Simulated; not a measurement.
# Na₂MgFeF₇: contact shifts fall as the crystal warms

Na₂MgFeF₇ (space group Imma, No. 74). Its Fe ions each carry a spin of 5/2, and some of their spin density reaches the other nuclei. That density was computed with PBEsol (U = 4 eV on Fe), relaxed atoms and all moments parallel, and scaled down to the polarisation that a field gives above the ordering temperature, as S(S + 1)/(T − θ), with θ set to zero, which leaves the size of the shifts rough.

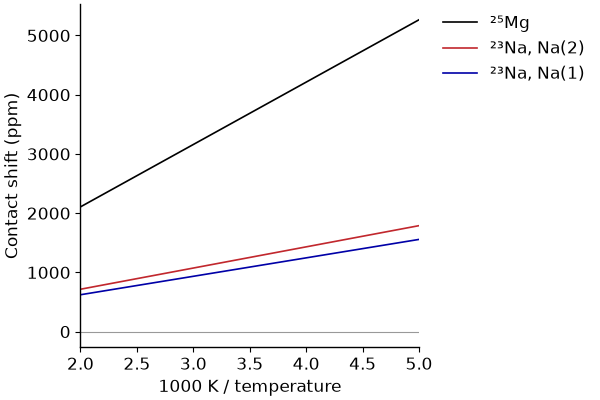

Of the nuclei drawn, Mg shifts most, from 4790 ppm at 220 K to 2190 ppm at 480 K. Nearest Fe atoms: two at 3.64 Å from Na(2); four at 3.70 Å from Na(1). Against 1/T the curves are straight lines through the origin, as θ = 0 makes them obey Curie's law; couplings between the moments would shift them. F is not drawn. A line that moves so with temperature is how one tells a paramagnetic shift from an ordinary chemical shift, which hardly moves. Orbital shifts and those from an anisotropic g aren't included. The run says nothing on whether this crystal structure is the stable one.

The run (SCF and fields at the nuclei, PBEsol+U, spin-polarised, Na2MgFeF7, 22 atoms, k-mesh 5×5×5, cutoff 420 eV) took 76 s on 4 threads of Arm Neoverse V1, shared host.
